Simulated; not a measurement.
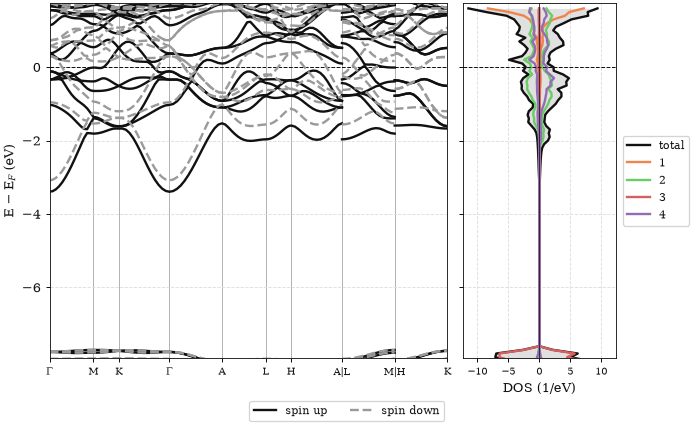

Band structure and density of states. Energies are counted from the Fermi level. The partial curves are projected on Löwdin-orthogonalised atomic shells. Spin-down states are drawn negative.

Calculation on La₂TiF, space group P-3m1, 4 atoms in the cell.

Computed with an electronic-structure code: DFT PBE, scalar-relativistic, plane waves, PAW, spin-polarised, 12×12×12 k mesh.

Question: The numbered curves are projections. Which is which? The candidates: F 2p, La 4f, La 5d, Ti 3d.

Answer: 1 is La 4f; 2 is La 5d; 3 is F 2p; 4 is Ti 3d.

Question: Does this material conduct, going by its bands?

Answer: A metal: bands cross the Fermi level along this path.

The structure is an invented one, so it need not be a known or stable phase.

The run behind this (4 atoms in its input, 3 SCF iterations) took 2.9 min of wall time on one thread of Arm Neoverse V2, with a peak memory of 1.1 GiB. The host was shared with other jobs. The program was a development build.
